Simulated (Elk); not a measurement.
# MnRh: a list in the functional, part 2 of 2

Aim: see how far moments and order energies of MnRh move with the functional, and what each set costs.

Elk 11.2.3 (patched build); several functionals; all-electron APW+lo, Dirac cores, scalar-relativistic bands.

So far, largest spin moment in the muffin-tin sphere (μB): step 2 (rung 1 (LDA (Perdew-Wang)), start ferro +) 3.42; step 3 (rung 1 (LDA (Perdew-Wang)), start antiferro q=(1/2,1/2,1/2) +-) 3.45; step 4 (rung 2 (PBE), start ferro +) 3.51; step 5 (rung 2 (PBE), start antiferro q=(1/2,1/2,1/2) +-) 3.60; step 6 (rung 3 (PBEsol), start ferro +) 3.49.

**7. Set 3 (PBEsol), start antiferro q=(1/2,1/2,1/2) +-**

Level of this step: PBEsol; all-electron APW+lo, Dirac cores, scalar-relativistic bands (Elk).

The input, elk.in:

```
tasks
  0

xctype
  22

rgkmax
  7.0

nempty
  12

swidth
  0.002

reducebf
  0.5

epsengy
  1e-05

maxscl
  100

lmaxi
  3

spinpol
  .true.

sppath
  './'

avec
  11.50465264672 0.00000000000 0.00000000000
  5.75232632336 5.75232632336 0.00000000000
  5.75232632336 0.00000000000 5.75232632336

atoms
  2
  'Mn.in'
  2
  0.0000000000 0.0000000000 0.0000000000   0.000000 0.000000 -0.175000
  0.5000000000 0.0000000000 0.0000000000   0.000000 0.000000 0.175000
  'Rh.in'
  2
  0.7500000000 0.5000000000 0.5000000000   0.000000 0.000000 0.000000
  0.2500000000 0.5000000000 0.5000000000   0.000000 0.000000 0.000000

ngridk
  4 8 8
```

Run with:

```sh
$ OMP_NUM_THREADS=2 elk
```

Numbers of over 12 decimals in the logs are rounded to 6 here.

The program printed:

```text
┌─────────────────────────┐
│ Elk code version 11.2.3 │
└─────────────────────────┘

All units are atomic (Hartree, Bohr, etc.)

┌─────────────────────────────────────────────────┐
│ Ground-state run starting from atomic densities │
└─────────────────────────────────────────────────┘

Lattice vectors :
   11.50465265       0.000000000       0.000000000
   5.752326323       5.752326323       0.000000000
   5.752326323       0.000000000       5.752326323

Species : 1 (Mn)
 muffin-tin radius :    2.367197149
[...]
total calculated charge     :    139.9987385
 total charge                :    140.0000000
 error                       :   0.1261543192E-02

Moments :
 interstitial                :   0.5661917131E-16
 muffin-tins
  species : 1 (Mn)
   atom 1                    :    3.566408517
   atom 2                    :   -3.566408517
  species : 2 (Rh)
   atom 1                    :   0.4331428998E-21
   atom 2                    :   0.4331428998E-21
 total in muffin-tins        :   0.8662857997E-21
 total moment                :   0.5662003760E-16

┌──────────────────────────────┐
│ Self-consistent loop stopped │
└──────────────────────────────┘

Wrote STATE.OUT

[key lines of the parts left out:]
total energy                :     -11880.904330332
```

Wall time 3.4 min (2 threads of Arm Neoverse V1, shared host); peak memory 0.27 GiB; 6.5 min of CPU time.

This step gave:

| Property | Result |
| --- | --- |
| magnetization | 0 μB |
| final state | antiferromagnetic |
| largest moment | 3.566 μB |

This start lies +63.2 meV a seeded atom from the first, a change of -1.0 meV since set 2; its largest moment is 3.57 μB.

**8. Set 4 (revPBE), start ferro +**

The input, elk.in:

```
tasks
  0

xctype
  21

rgkmax
  7.0

nempty
  12

swidth
  0.002

reducebf
  0.5

epsengy
  1e-05

maxscl
  100

lmaxi
  3

spinpol
  .true.

sppath
  './'

avec
  5.75232632336 0.00000000000 0.00000000000
  0.00000000000 5.75232632336 0.00000000000
  0.00000000000 0.00000000000 5.75232632336

atoms
  2
  'Mn.in'
  1
  0.0000000000 0.0000000000 0.0000000000   0.000000 0.000000 -0.175000
  'Rh.in'
  1
  0.5000000000 0.5000000000 0.5000000000   0.000000 0.000000 0.000000

ngridk
  8 8 8
```

Run with:

```sh
$ OMP_NUM_THREADS=2 elk
```

The program printed:

```text
┌─────────────────────────┐
│ Elk code version 11.2.3 │
└─────────────────────────┘

All units are atomic (Hartree, Bohr, etc.)

┌─────────────────────────────────────────────────┐
│ Ground-state run starting from atomic densities │
└─────────────────────────────────────────────────┘

Lattice vectors :
   5.752326323       0.000000000       0.000000000
   0.000000000       5.752326323       0.000000000
   0.000000000       0.000000000       5.752326323

Species : 1 (Mn)
 muffin-tin radius :    2.367197149
[...]
total in muffin-tins        :    67.79647703
 total calculated charge     :    69.99975617
 total charge                :    70.00000000
 error                       :   0.2438256133E-03

Moments :
 interstitial                :   0.6912141191E-01
 muffin-tins
  species : 1 (Mn)
   atom 1                    :    3.543908939
  species : 2 (Rh)
   atom 1                    :   0.5457479290
 total in muffin-tins        :    4.089656868
 total moment                :    4.158778280

┌──────────────────────────────┐
│ Self-consistent loop stopped │
└──────────────────────────────┘

Wrote STATE.OUT

[key lines of the parts left out:]
total energy                :     -5944.2473399512
```

Wall time 87 s (2 threads); peak memory 0.19 GiB.

Numbers from this step:

```
magnetization  : 4.159 μB
final state    : ferromagnetic
largest moment : 3.544 μB
```

The largest moment moves by +0.05 μB from set 3, at 1.0 times its CPU time.

**9. Set 4 (revPBE), start antiferro q=(1/2,1/2,1/2) +-**

The input, elk.in:

```
tasks
  0

xctype
  21

rgkmax
  7.0

nempty
  12

swidth
  0.002

reducebf
  0.5

epsengy
  1e-05

maxscl
  100

lmaxi
  3

spinpol
  .true.

sppath
  './'

avec
  11.50465264672 0.00000000000 0.00000000000
  5.75232632336 5.75232632336 0.00000000000
  5.75232632336 0.00000000000 5.75232632336

atoms
  2
  'Mn.in'
  2
  0.0000000000 0.0000000000 0.0000000000   0.000000 0.000000 -0.175000
  0.5000000000 0.0000000000 0.0000000000   0.000000 0.000000 0.175000
  'Rh.in'
  2
  0.7500000000 0.5000000000 0.5000000000   0.000000 0.000000 0.000000
  0.2500000000 0.5000000000 0.5000000000   0.000000 0.000000 0.000000

ngridk
  4 8 8
```

Run with:

```sh
$ OMP_NUM_THREADS=2 elk
```

The program printed:

```text
┌─────────────────────────┐
│ Elk code version 11.2.3 │
└─────────────────────────┘

All units are atomic (Hartree, Bohr, etc.)

┌─────────────────────────────────────────────────┐
│ Ground-state run starting from atomic densities │
└─────────────────────────────────────────────────┘

Lattice vectors :
   11.50465265       0.000000000       0.000000000
   5.752326323       5.752326323       0.000000000
   5.752326323       0.000000000       5.752326323

Species : 1 (Mn)
 muffin-tin radius :    2.367197149
[...]
total calculated charge     :    139.9987597
 total charge                :    140.0000000
 error                       :   0.1240304840E-02

Moments :
 interstitial                :   0.5527424913E-16
 muffin-tins
  species : 1 (Mn)
   atom 1                    :    3.640477011
   atom 2                    :   -3.640477011
  species : 2 (Rh)
   atom 1                    :   0.8849194545E-21
   atom 2                    :   0.8849194545E-21
 total in muffin-tins        :   0.1769838909E-20
 total moment                :   0.5527601897E-16

┌──────────────────────────────┐
│ Self-consistent loop stopped │
└──────────────────────────────┘

Wrote STATE.OUT

[key lines of the parts left out:]
total energy                :     -11888.490084005
```

The job ended after 3.7 min (2 threads; peak memory 0.28 GiB).

Read from the output:

* magnetization: 0 μB
* final state: antiferromagnetic
* largest moment: 3.640 μB

This start lies +62.5 meV a seeded atom from the first, a change of -0.6 meV since set 3; its largest moment is 3.64 μB.

**10. Set 5 (Wu-Cohen GGA), start ferro +**

The input, elk.in:

```
tasks
  0

xctype
  100 118 130

rgkmax
  7.0

nempty
  12

swidth
  0.002

reducebf
  0.5

epsengy
  1e-05

maxscl
  100

lmaxi
  3

spinpol
  .true.

sppath
  './'

avec
  5.75232632336 0.00000000000 0.00000000000
  0.00000000000 5.75232632336 0.00000000000
  0.00000000000 0.00000000000 5.75232632336

atoms
  2
  'Mn.in'
  1
  0.0000000000 0.0000000000 0.0000000000   0.000000 0.000000 -0.175000
  'Rh.in'
  1
  0.5000000000 0.5000000000 0.5000000000   0.000000 0.000000 0.000000

ngridk
  8 8 8
```

Run with:

```sh
$ OMP_NUM_THREADS=2 elk
```

The program printed:

```text
┌─────────────────────────┐
│ Elk code version 11.2.3 │
└─────────────────────────┘

All units are atomic (Hartree, Bohr, etc.)

┌─────────────────────────────────────────────────┐
│ Ground-state run starting from atomic densities │
└─────────────────────────────────────────────────┘

Lattice vectors :
   5.752326323       0.000000000       0.000000000
   0.000000000       5.752326323       0.000000000
   0.000000000       0.000000000       5.752326323

Species : 1 (Mn)
 muffin-tin radius :    2.367197149
[...]
total in muffin-tins        :    67.79722920
 total calculated charge     :    69.99974784
 total charge                :    70.00000000
 error                       :   0.2521553717E-03

Moments :
 interstitial                :   0.7486888918E-01
 muffin-tins
  species : 1 (Mn)
   atom 1                    :    3.491592761
  species : 2 (Rh)
   atom 1                    :   0.5658488426
 total in muffin-tins        :    4.057441604
 total moment                :    4.132310493

┌──────────────────────────────┐
│ Self-consistent loop stopped │
└──────────────────────────────┘

Wrote STATE.OUT

[key lines of the parts left out:]
total energy                :     -5942.9018140410
```

Run time: 86 s. Hardware: 2 threads; peak memory 0.19 GiB.

Read from the output:

```yaml
magnetization: 4.132 μB
final_state: ferromagnetic
largest_moment: 3.492 μB
```

The largest moment moves by -0.05 μB from set 4, at 0.97 times its CPU time.

**11. Set 5 (Wu-Cohen GGA), start antiferro q=(1/2,1/2,1/2) +-**

The input, elk.in:

```
tasks
  0

xctype
  100 118 130

rgkmax
  7.0

nempty
  12

swidth
  0.002

reducebf
  0.5

epsengy
  1e-05

maxscl
  100

lmaxi
  3

spinpol
  .true.

sppath
  './'

avec
  11.50465264672 0.00000000000 0.00000000000
  5.75232632336 5.75232632336 0.00000000000
  5.75232632336 0.00000000000 5.75232632336

atoms
  2
  'Mn.in'
  2
  0.0000000000 0.0000000000 0.0000000000   0.000000 0.000000 -0.175000
  0.5000000000 0.0000000000 0.0000000000   0.000000 0.000000 0.175000
  'Rh.in'
  2
  0.7500000000 0.5000000000 0.5000000000   0.000000 0.000000 0.000000
  0.2500000000 0.5000000000 0.5000000000   0.000000 0.000000 0.000000

ngridk
  4 8 8
```

Run with:

```sh
$ OMP_NUM_THREADS=2 elk
```

The program printed:

```text
┌─────────────────────────┐
│ Elk code version 11.2.3 │
└─────────────────────────┘

All units are atomic (Hartree, Bohr, etc.)

┌─────────────────────────────────────────────────┐
│ Ground-state run starting from atomic densities │
└─────────────────────────────────────────────────┘

Lattice vectors :
   11.50465265       0.000000000       0.000000000
   5.752326323       5.752326323       0.000000000
   5.752326323       0.000000000       5.752326323

Species : 1 (Mn)
 muffin-tin radius :    2.367197149
[...]
total calculated charge     :    139.9987421
 total charge                :    140.0000000
 error                       :   0.1257949047E-02

Moments :
 interstitial                :   0.5865398279E-16
 muffin-tins
  species : 1 (Mn)
   atom 1                    :    3.563244712
   atom 2                    :   -3.563244712
  species : 2 (Rh)
   atom 1                    :   0.7066346717E-21
   atom 2                    :   0.7066346717E-21
 total in muffin-tins        :   0.1413269343E-20
 total moment                :   0.5865539606E-16

┌──────────────────────────────┐
│ Self-consistent loop stopped │
└──────────────────────────────┘

Wrote STATE.OUT

[key lines of the parts left out:]
total energy                :     -11885.799091966
```

Wall time 4.2 min (2 threads); peak memory 0.28 GiB.

Numbers from this step:

| Item | Value |
| --- | --- |
| magnetization | 0 μB |
| final state | antiferromagnetic |
| largest moment | 3.563 μB |

This start lies +61.7 meV a seeded atom from the first, a change of -0.8 meV since set 4; its largest moment is 3.56 μB.

**12. Set 6 (AM05), start ferro +**

The input, elk.in:

```
tasks
  0

xctype
  100 120 135

rgkmax
  7.0

nempty
  12

swidth
  0.002

reducebf
  0.5

epsengy
  1e-05

maxscl
  100

lmaxi
  3

spinpol
  .true.

sppath
  './'

avec
  5.75232632336 0.00000000000 0.00000000000
  0.00000000000 5.75232632336 0.00000000000
  0.00000000000 0.00000000000 5.75232632336

atoms
  2
  'Mn.in'
  1
  0.0000000000 0.0000000000 0.0000000000   0.000000 0.000000 -0.175000
  'Rh.in'
  1
  0.5000000000 0.5000000000 0.5000000000   0.000000 0.000000 0.000000

ngridk
  8 8 8
```

Run with:

```sh
$ OMP_NUM_THREADS=2 elk
```

The program printed:

```text
┌─────────────────────────┐
│ Elk code version 11.2.3 │
└─────────────────────────┘

All units are atomic (Hartree, Bohr, etc.)

┌─────────────────────────────────────────────────┐
│ Ground-state run starting from atomic densities │
└─────────────────────────────────────────────────┘

Lattice vectors :
   5.752326323       0.000000000       0.000000000
   0.000000000       5.752326323       0.000000000
   0.000000000       0.000000000       5.752326323

Species : 1 (Mn)
 muffin-tin radius :    2.367197149
[...]
total in muffin-tins        :    67.78692631
 total calculated charge     :    69.99974952
 total charge                :    70.00000000
 error                       :   0.2504761330E-03

Moments :
 interstitial                :   0.7942343572E-01
 muffin-tins
  species : 1 (Mn)
   atom 1                    :    3.486226740
  species : 2 (Rh)
   atom 1                    :   0.5696511674
 total in muffin-tins        :    4.055877907
 total moment                :    4.135301343

┌──────────────────────────────┐
│ Self-consistent loop stopped │
└──────────────────────────────┘

Wrote STATE.OUT

[key lines of the parts left out:]
total energy                :     -5937.5476319585
```

The job ended after 89 s (2 threads; peak memory 0.19 GiB).

Numbers from this step:

| Quantity | Value |
| --- | --- |
| magnetization | 4.135 μB |
| final state | ferromagnetic |
| largest moment | 3.486 μB |

The largest moment moves by -0.01 μB from set 5, at 1.0 times its CPU time.

**13. Set 6 (AM05), start antiferro q=(1/2,1/2,1/2) +-**

The input, elk.in:

```
tasks
  0

xctype
  100 120 135

rgkmax
  7.0

nempty
  12

swidth
  0.002

reducebf
  0.5

epsengy
  1e-05

maxscl
  100

lmaxi
  3

spinpol
  .true.

sppath
  './'

avec
  11.50465264672 0.00000000000 0.00000000000
  5.75232632336 5.75232632336 0.00000000000
  5.75232632336 0.00000000000 5.75232632336

atoms
  2
  'Mn.in'
  2
  0.0000000000 0.0000000000 0.0000000000   0.000000 0.000000 -0.175000
  0.5000000000 0.0000000000 0.0000000000   0.000000 0.000000 0.175000
  'Rh.in'
  2
  0.7500000000 0.5000000000 0.5000000000   0.000000 0.000000 0.000000
  0.2500000000 0.5000000000 0.5000000000   0.000000 0.000000 0.000000

ngridk
  4 8 8
```

Run with:

```sh
$ OMP_NUM_THREADS=2 elk
```

The program printed:

```text
┌─────────────────────────┐
│ Elk code version 11.2.3 │
└─────────────────────────┘

All units are atomic (Hartree, Bohr, etc.)

┌─────────────────────────────────────────────────┐
│ Ground-state run starting from atomic densities │
└─────────────────────────────────────────────────┘

Lattice vectors :
   11.50465265       0.000000000       0.000000000
   5.752326323       5.752326323       0.000000000
   5.752326323       0.000000000       5.752326323

Species : 1 (Mn)
 muffin-tin radius :    2.367197149
[...]
total calculated charge     :    139.9987389
 total charge                :    140.0000000
 error                       :   0.1261141972E-02

Moments :
 interstitial                :   0.5700327923E-16
 muffin-tins
  species : 1 (Mn)
   atom 1                    :    3.556311756
   atom 2                    :   -3.556311756
  species : 2 (Rh)
   atom 1                    :  -0.5114641071E-21
   atom 2                    :  -0.5114641071E-21
 total in muffin-tins        :  -0.1022928214E-20
 total moment                :   0.5700225630E-16

┌──────────────────────────────┐
│ Self-consistent loop stopped │
└──────────────────────────────┘

Wrote STATE.OUT

[key lines of the parts left out:]
total energy                :     -11875.090718522
```

Wall time 4.8 min (2 threads); peak memory 0.28 GiB; 9.1 min of CPU time.

Read from the output:

| Property | Result |
| --- | --- |
| magnetization | 0 μB |
| final state | antiferromagnetic |
| largest moment | 3.556 μB |

This start lies +61.8 meV a seeded atom from the first, a change of +0.1 meV since set 5; its largest moment is 3.56 μB.

**14. Side by side**

List, by row:

| set | functional | state from the first start | state from the second start | second less first (meV a seeded atom) | moment, first (μB) | moment, second (μB) | CPU time (s) |
| --- | --- | --- | --- | --- | --- | --- | --- |
| 1 | LDA (Perdew-Wang) | ferromagnetic | antiferromagnetic | 54.81 | 3.422 | 3.451 | 292.2 |
| 2 | PBE | ferromagnetic | antiferromagnetic | 64.16 | 3.514 | 3.599 | 595.5 |
| 3 | PBEsol | ferromagnetic | antiferromagnetic | 63.17 | 3.493 | 3.566 | 558.3 |
| 4 | revPBE | ferromagnetic | antiferromagnetic | 62.53 | 3.544 | 3.64 | 594.7 |
| 5 | Wu-Cohen GGA | ferromagnetic | antiferromagnetic | 61.72 | 3.492 | 3.563 | 654.8 |
| 6 | AM05 | ferromagnetic | antiferromagnetic | 61.84 | 3.486 | 3.556 | 717.8 |

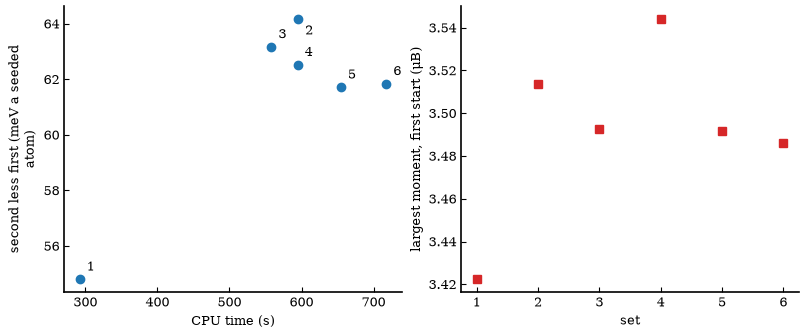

Result against cost, sets numbered as in the table, and the moment by set.

**15. Outcome**

```
range of the moment in the table, first start : 3.42 to 3.54 μB
range of CPU time                             : 4.9 min to 12 min
range of the energy difference                : 54.8 to 64.2 meV a seeded atom
```

**Reading.** For the first start the functionals give moments from 3.42 to 3.54 μB and energy differences from 54.8 to 64.2 meV a seeded atom; all use the same cell, so differences in their own lattice constants don't enter. The first start ends lower on every set of the table. The other start's moment moves more, from 3.5 to 3.64 μB.

[Logs and program files are shortened in this print: banners, set-up blocks, solver, clock and traceback lines can be left out without a mark of their own.]

[Logs are printed without paths, hosts, clocks, repeated set-up lines and the standing remarks that a program may print on its own settings, such as how far it seeks lower states.]

[Hosts, paths, dates, database ids (printed as entryN), source tags and the programs' standing remarks are cut or masked in the printed files.]

[Where a cell is said to come from a database of computed structures, the database is the Materials Project.]
